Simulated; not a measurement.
# LiMgH (singlet): SPW92, PBE, r2SCAN, PBE0, B3LYP, wB97M-V over vertical spin and charge gaps and displaced geometries, cc-pVTZ

How well do these functionals follow the top wave-function level for LiMgH (singlet) over vertical spin and charge gaps and displaced geometries?

Computed with an electronic-structure code, Gaussian basis. Level: cc-pVTZ, all electrons in the functionals.

The runs, in order: SPW92, PBE, r2SCAN, PBE0, B3LYP, wB97M-V, at charge 0, singlet; charge 0, triplet; charge 1, doublet; displaced geometry v1; displaced geometry v2 (not every functional at every point).

29 further runs of the same task are left out: 12 for a known fault of the program, 8 that didn't finish, 9 set aside as unsound or not needed. Runs told in other sessions of the task aren't counted.

**1. The system**

The geometry is a PBE0/def2-TZVP stationary point (not a proven minimum).

3 atoms, charge 0, spin multiplicity 1.

Atoms are counted from 1 here; the program's logs count them from 0.

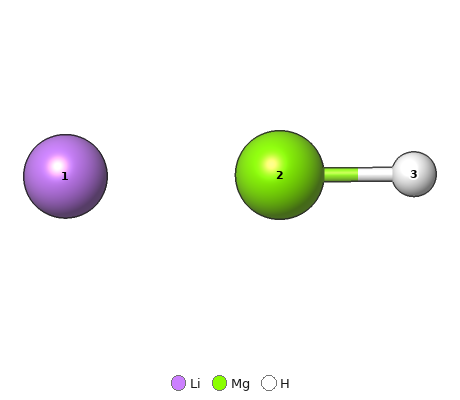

The geometry (lithium purple, magnesium green, hydrogen white); atoms are numbered from 1 in the order of the file.

Coordinates:

```xyz
3

Li    0.00000    0.00000    2.44203
Mg    0.00000    0.00000   -0.34787
H     0.00000    0.00000   -2.09417
```

No dispersion term is added; wB97M-V holds VV10 nonlocal correlation. B3LYP takes the VWN-RPA correlation.

The geometry shown and the zero of energy belong to the point charge 0, singlet. The yardstick, FCI, and other wave-function levels (R restricted, U unrestricted, valence and pair active spaces) come from earlier runs.

**2. SPW92, charge 0, singlet**

Contents of in.yaml:

```yaml
crystal:
  periodic: [false, false, false]
  atoms:
    - {symbol: Li, position_ang: [0.000000, 0.000000, 2.442033]}
    - {symbol: Mg, position_ang: [0.000000, 0.000000, -0.347867]}
    - {symbol: H, position_ang: [0.000000, 0.000000, -2.094167]}
basis:
  gaussian: {orbitals: cc-pVTZ}
magnetization: {spin_polarized: true, initial_magnetization: 0}
hamiltonian: {xc: {name: SPW92}}
```

The run is started by

```console
> dft run in.yaml --threads 1 --pin off --events-out ev --progress --plain --max-ram 2393MiB
```

Log (excerpt; [...] marks lines left out):

```text
Functional definition: SPW92
  name "SPW92"
  cite "Dirac, Proc. Camb. Phil. Soc. 26, 376 (1930) doi:10.1017/S0305004100016108"
  cite "Slater, Phys. Rev. 81, 385 (1951) doi:10.1103/PhysRev.81.385"
  cite "Perdew & Wang, Phys. Rev. B 45, 13244 (1992) doi:10.1103/PhysRevB.45.13244"
[...]
462 factors; their error is unknown
[...]
mean field -5634.43067763 eV, -207.0615082485 hartree, gradient 6.1e-6 eV, S^2 0.000000; 1 other end points of the search recorded, 0 dependent functions left out
reference -5634.43072180 eV, -207.0615098718 hartree; 8, 8 occupied and 70, 70 virtual orbitals, 462 factors
Total energy: -5634.43072180 eV, -207.0615098718 hartree
```

Run time: 0.84 s. Hardware: 1 thread of AMD EPYC 7B13, shared host.

From the report: ⟨S²⟩ of the determinant 0.000 (pure singlet: 0.00).

**3. SPW92, charge 1, doublet**

Changes to in.yaml since step 2:

```diff
@@ -8,3 +8,4 @@
   gaussian: {orbitals: cc-pVTZ}
-magnetization: {spin_polarized: true, initial_magnetization: 0}
+total_charge: 1
+magnetization: {spin_polarized: true, initial_magnetization: 1}
 hamiltonian: {xc: {name: SPW92}}
```

The command is unchanged.

Log (excerpt; [...] marks lines left out):

```text
Functional definition: SPW92
  name "SPW92"
  cite "Dirac, Proc. Camb. Phil. Soc. 26, 376 (1930) doi:10.1017/S0305004100016108"
  cite "Slater, Phys. Rev. 81, 385 (1951) doi:10.1103/PhysRev.81.385"
  cite "Perdew & Wang, Phys. Rev. B 45, 13244 (1992) doi:10.1103/PhysRevB.45.13244"
[...]
462 factors; their error is unknown
[...]
mean field -5628.10074883 eV, -206.8288876559 hartree, gradient 3.9e-5 eV, S^2 0.753801; 0 other end points of the search recorded, 0 dependent functions left out
reference -5628.10079840 eV, -206.8288894774 hartree; 8, 7 occupied and 70, 71 virtual orbitals, 462 factors
Total energy: -5628.10079840 eV, -206.8288894774 hartree
```

Wall time 0.66 s (1 thread of AMD EPYC 7B13, shared host).

From the report: ⟨S²⟩ of the determinant 0.754 (pure doublet: 0.75).

From charge 0, singlet: +610.7 kJ/mol.

**4. PBE, charge 0, singlet**

Changes to in.yaml since step 3:

```diff
@@ -8,4 +8,4 @@
   gaussian: {orbitals: cc-pVTZ}
-total_charge: 1
-magnetization: {spin_polarized: true, initial_magnetization: 1}
-hamiltonian: {xc: {name: SPW92}}
+magnetization: {spin_polarized: true, initial_magnetization: 0}
+hamiltonian: {xc: {name: PBE}}
+output: {orbitals: {seedname: orbitals}}
```

Launched as before.

Log (excerpt; [...] marks lines left out):

```text
Functional definition: PBE
  name "PBE"
  cite "Perdew, Burke & Ernzerhof, Phys. Rev. Lett. 77, 3865 (1996) doi:10.1103/PhysRevLett.77.3865"
  parent pbe
[...]
462 factors; their error is unknown
[...]
mean field -5660.27763791 eV, -208.0113665191 hartree, gradient 8.7e-6 eV, S^2 0.000000; 2 other end points of the search recorded, 0 dependent functions left out
reference -5660.27768424 eV, -208.0113682218 hartree; 8, 8 occupied and 70, 70 virtual orbitals, 462 factors
Total energy: -5660.27768424 eV, -208.0113682218 hartree
```

Run time: 1.9 s. Hardware: 1 thread of AMD EPYC 7B13, shared host.

From the report: ⟨S²⟩ of the determinant 0.000 (pure singlet: 0.00).

**5. PBE, charge 0, triplet**

Changes to in.yaml since step 4:

```diff
@@ -8,3 +8,3 @@
   gaussian: {orbitals: cc-pVTZ}
-magnetization: {spin_polarized: true, initial_magnetization: 0}
+magnetization: {spin_polarized: true, initial_magnetization: 2}
 hamiltonian: {xc: {name: PBE}}
```

The command is unchanged.

Log (excerpt; [...] marks lines left out):

```text
Functional definition: PBE
  name "PBE"
  cite "Perdew, Burke & Ernzerhof, Phys. Rev. Lett. 77, 3865 (1996) doi:10.1103/PhysRevLett.77.3865"
  parent pbe
[...]
462 factors; their error is unknown
[...]
mean field -5658.66361961 eV, -207.9520524406 hartree, gradient 5.3e-6 eV, S^2 2.002177; 9 other end points of the search recorded, 0 dependent functions left out
reference -5658.66367523 eV, -207.9520544846 hartree; 9, 7 occupied and 69, 71 virtual orbitals, 462 factors
Total energy: -5658.66367523 eV, -207.9520544846 hartree
```

Run time: 8 s. Hardware: 1 thread of AMD EPYC 7B13, shared host.

From the report: ⟨S²⟩ of the determinant 2.002 (pure triplet: 2.00).

From charge 0, singlet: +155.7 kJ/mol.

**6. PBE, charge 1, doublet**

Changes to in.yaml since step 5:

```diff
@@ -8,3 +8,4 @@
   gaussian: {orbitals: cc-pVTZ}
-magnetization: {spin_polarized: true, initial_magnetization: 2}
+total_charge: 1
+magnetization: {spin_polarized: true, initial_magnetization: 1}
 hamiltonian: {xc: {name: PBE}}
```

Launched as before.

Log (excerpt; [...] marks lines left out):

```text
Functional definition: PBE
  name "PBE"
  cite "Perdew, Burke & Ernzerhof, Phys. Rev. Lett. 77, 3865 (1996) doi:10.1103/PhysRevLett.77.3865"
  parent pbe
[...]
462 factors; their error is unknown
[...]
mean field -5654.02898404 eV, -207.7817327248 hartree, gradient 5.6e-6 eV, S^2 0.756548; 0 other end points of the search recorded, 0 dependent functions left out
reference -5654.02904581 eV, -207.7817349948 hartree; 8, 7 occupied and 70, 71 virtual orbitals, 462 factors
Total energy: -5654.02904581 eV, -207.7817349948 hartree
```

It took 1.4 s on 1 thread of AMD EPYC 7B13, shared host.

From the report: ⟨S²⟩ of the determinant 0.757 (pure doublet: 0.75).

From charge 0, singlet: +602.9 kJ/mol.

**7. PBE, displaced geometry v1**

Contents of in.yaml:

```yaml
crystal:
  periodic: [false, false, false]
  atoms:
    - {symbol: Li, position_ang: [-0.015433, -0.009008, 2.463673]}
    - {symbol: Mg, position_ang: [-0.016266, -0.025151, -0.337380]}
    - {symbol: H, position_ang: [0.031698, 0.034159, -2.126293]}
basis:
  gaussian: {orbitals: cc-pVTZ}
magnetization: {spin_polarized: true, initial_magnetization: 0}
hamiltonian: {xc: {name: PBE}}
output: {orbitals: {seedname: orbitals}}
```

Same command.

Log (excerpt; [...] marks lines left out):

```text
Functional definition: PBE
  name "PBE"
  cite "Perdew, Burke & Ernzerhof, Phys. Rev. Lett. 77, 3865 (1996) doi:10.1103/PhysRevLett.77.3865"
  parent pbe
[...]
462 factors; their error is unknown
[...]
mean field -5660.27357357 eV, -208.0112171575 hartree, gradient 1.5e-5 eV, S^2 0.000000; 2 other end points of the search recorded, 0 dependent functions left out
reference -5660.27362001 eV, -208.0112188639 hartree; 8, 8 occupied and 70, 70 virtual orbitals, 462 factors
Total energy: -5660.27362001 eV, -208.0112188639 hartree
```

Wall time 2 s (1 thread of AMD EPYC 7B13, shared host).

From the report: ⟨S²⟩ of the determinant 0.000 (pure singlet: 0.00).

From charge 0, singlet: +0.4 kJ/mol.

**8. PBE, displaced geometry v2**

Contents of in.yaml:

```yaml
crystal:
  periodic: [false, false, false]
  atoms:
    - {symbol: Li, position_ang: [0.084376, 0.005225, 2.437031]}
    - {symbol: Mg, position_ang: [-0.080498, 0.013599, -0.341275]}
    - {symbol: H, position_ang: [-0.003878, -0.018825, -2.095756]}
basis:
  gaussian: {orbitals: cc-pVTZ}
magnetization: {spin_polarized: true, initial_magnetization: 0}
hamiltonian: {xc: {name: PBE}}
output: {orbitals: {seedname: orbitals}}
```

Launched as before.

Log (excerpt; [...] marks lines left out):

```text
Functional definition: PBE
  name "PBE"
  cite "Perdew, Burke & Ernzerhof, Phys. Rev. Lett. 77, 3865 (1996) doi:10.1103/PhysRevLett.77.3865"
  parent pbe
[...]
462 factors; their error is unknown
[...]
mean field -5660.27447132 eV, -208.0112501493 hartree, gradient 1.6e-5 eV, S^2 0.000000; 2 other end points of the search recorded, 0 dependent functions left out
reference -5660.27451766 eV, -208.0112518522 hartree; 8, 8 occupied and 70, 70 virtual orbitals, 462 factors
Total energy: -5660.27451766 eV, -208.0112518522 hartree
```

Wall time 2 s (1 thread of AMD EPYC 7B13, shared host).

From the report: ⟨S²⟩ of the determinant 0.000 (pure singlet: 0.00).

From charge 0, singlet: +0.3 kJ/mol.

**9. r2SCAN, charge 0, singlet**

Contents of in.yaml:

```yaml
crystal:
  periodic: [false, false, false]
  atoms:
    - {symbol: Li, position_ang: [0.000000, 0.000000, 2.442033]}
    - {symbol: Mg, position_ang: [0.000000, 0.000000, -0.347867]}
    - {symbol: H, position_ang: [0.000000, 0.000000, -2.094167]}
basis:
  gaussian: {orbitals: cc-pVTZ}
magnetization: {spin_polarized: true, initial_magnetization: 0}
hamiltonian: {xc: {name: r2SCAN}}
output: {forces: true}
```

Launched as before.

Log (excerpt; [...] marks lines left out):

```text
Functional definition: r2SCAN
  name "r2SCAN"
  cite "Furness, Kaplan, Ning, Perdew & Sun, J. Phys. Chem. Lett. 11, 8208 (2020) doi:10.1021/acs.jpclett.0c02405"
  cite "Furness, Kaplan, Ning, Perdew & Sun, J. Phys. Chem. Lett. 11, 9248 (2020) doi:10.1021/acs.jpclett.0c03077"
  parent r2scan
[...]
462 factors; their error is unknown
[...]
reference -5663.39691797 eV, -208.1259979470 hartree; 8, 8 occupied and 70, 70 virtual orbitals, 462 factors
Total energy: -5663.39691797 eV, -208.1259979470 hartree
Atom 0 at     0.000000     0.000000     2.442033 Å, force    -0.000000     0.000000     0.024192 eV/Å
Atom 1 at     0.000000     0.000000    -0.347867 Å, force     0.000000    -0.000000    -0.004262 eV/Å
Atom 2 at     0.000000     0.000000    -2.094167 Å, force    -0.000000     0.000000    -0.019929 eV/Å
Dipole moment:    -0.000000    -0.000000     1.235519 e Å
```

Run time: 6.5 s. Hardware: 1 thread of AMD EPYC 7B13, shared host.

From the report: ⟨S²⟩ of the determinant 0.000 (pure singlet: 0.00).

**10. r2SCAN, charge 0, triplet**

Changes to in.yaml since step 9:

```diff
@@ -8,3 +8,3 @@
   gaussian: {orbitals: cc-pVTZ}
-magnetization: {spin_polarized: true, initial_magnetization: 0}
+magnetization: {spin_polarized: true, initial_magnetization: 2}
 hamiltonian: {xc: {name: r2SCAN}}
```

Same command.

Log:

```text
Functional definition: r2SCAN
  name "r2SCAN"
  cite "Furness, Kaplan, Ning, Perdew & Sun, J. Phys. Chem. Lett. 11, 8208 (2020) doi:10.1021/acs.jpclett.0c02405"
  cite "Furness, Kaplan, Ning, Perdew & Sun, J. Phys. Chem. Lett. 11, 9248 (2020) doi:10.1021/acs.jpclett.0c03077"
  parent r2scan
  parameter k0 = 0.174
  parameter k1 = 0.065
  parameter a1 = 4.9479
  exchange = r2scan_x(k0 = k0, k1 = k1, a1 = a1)
  correlation = r2scan_c
462 factors; their error is unknown
mean field evaluation 1: about -5660.7941 eV, gradient 9.0e0 eV
mean field evaluation 2: about -5658.3416 eV, gradient 1.4e1 eV
mean field evaluation 4: about -5661.9194 eV, gradient 1.9e-1 eV
mean field evaluation 8: about -5661.8990 eV, gradient 7.3e-3 eV
mean field evaluation 16: about -5661.8992 eV, gradient 3.7e-1 eV
mean field evaluation 32: about -5661.9022 eV, gradient 1.6e-5 eV
mean field evaluation 64: about -5661.6409 eV, gradient 8.6e-7 eV
mean field -5661.90216772 eV, -208.0710668887 hartree, gradient 9.4e-6 eV, S^2 2.003894; 9 other end points of the search recorded, 0 dependent functions left out
the calculation of the forces begins
reference -5661.90220690 eV, -208.0710683285 hartree; 9, 7 occupied and 69, 71 virtual orbitals, 462 factors
WARN: the results are in doubt because the forces break the atoms' symmetry
Total energy: -5661.90220690 eV, -208.0710683285 hartree
Atom 0 at     0.000000     0.000000     2.442033 Å, force    -0.000000     0.075870    -0.019827 eV/Å
Atom 1 at     0.000000     0.000000    -0.347867 Å, force     0.000000    -0.197080    -0.205108 eV/Å
Atom 2 at     0.000000     0.000000    -2.094167 Å, force    -0.000000     0.121210     0.224935 eV/Å
Dipole moment:    -0.000000    -0.275626     0.877201 e Å
In doubt: the forces break the atoms' symmetry
```

Run time: 18 s. Hardware: 1 thread of AMD EPYC 7B13, shared host.

From the report: ⟨S²⟩ of the determinant 2.004 (pure triplet: 2.00). The program marks this result as in doubt; its last lines say why.

From charge 0, singlet: +144.2 kJ/mol.

**11. r2SCAN, charge 1, doublet**

Changes to in.yaml since step 10:

```diff
@@ -8,3 +8,4 @@
   gaussian: {orbitals: cc-pVTZ}
-magnetization: {spin_polarized: true, initial_magnetization: 2}
+total_charge: 1
+magnetization: {spin_polarized: true, initial_magnetization: 1}
 hamiltonian: {xc: {name: r2SCAN}}
```

The command is unchanged.

Log:

```text
Functional definition: r2SCAN
  name "r2SCAN"
  cite "Furness, Kaplan, Ning, Perdew & Sun, J. Phys. Chem. Lett. 11, 8208 (2020) doi:10.1021/acs.jpclett.0c02405"
  cite "Furness, Kaplan, Ning, Perdew & Sun, J. Phys. Chem. Lett. 11, 9248 (2020) doi:10.1021/acs.jpclett.0c03077"
  parent r2scan
  parameter k0 = 0.174
  parameter k1 = 0.065
  parameter a1 = 4.9479
  exchange = r2scan_x(k0 = k0, k1 = k1, a1 = a1)
  correlation = r2scan_c
462 factors; their error is unknown
mean field evaluation 1: about -5655.2810 eV, gradient 1.2e1 eV
mean field evaluation 2: about -5651.6485 eV, gradient 1.7e1 eV
mean field evaluation 4: about -5657.3199 eV, gradient 3.1e-1 eV
mean field evaluation 8: about -5657.3033 eV, gradient 8.4e-2 eV
mean field evaluation 16: about -5657.3034 eV, gradient 2.3e-5 eV
mean field -5657.30344236 eV, -207.9020668488 hartree, gradient 2.3e-5 eV, S^2 0.765450; 0 other end points of the search recorded, 0 dependent functions left out
the calculation of the forces begins
reference -5657.30346489 eV, -207.9020676767 hartree; 8, 7 occupied and 70, 71 virtual orbitals, 462 factors
Total energy: -5657.30346489 eV, -207.9020676767 hartree
Atom 0 at     0.000000     0.000000     2.442033 Å, force    -0.000000    -0.000000     0.636398 eV/Å
Atom 1 at     0.000000     0.000000    -0.347867 Å, force     0.000000     0.000000    -0.989754 eV/Å
Atom 2 at     0.000000     0.000000    -2.094167 Å, force    -0.000000     0.000000     0.353356 eV/Å
Dipole moment:    -0.000000    -0.000000     1.892502 e Å
```

Wall time 3.1 s (1 thread of AMD EPYC 7B13, shared host).

From the report: ⟨S²⟩ of the determinant 0.765 (pure doublet: 0.75).

From charge 0, singlet: +587.9 kJ/mol.

[end of part 1 of 3]
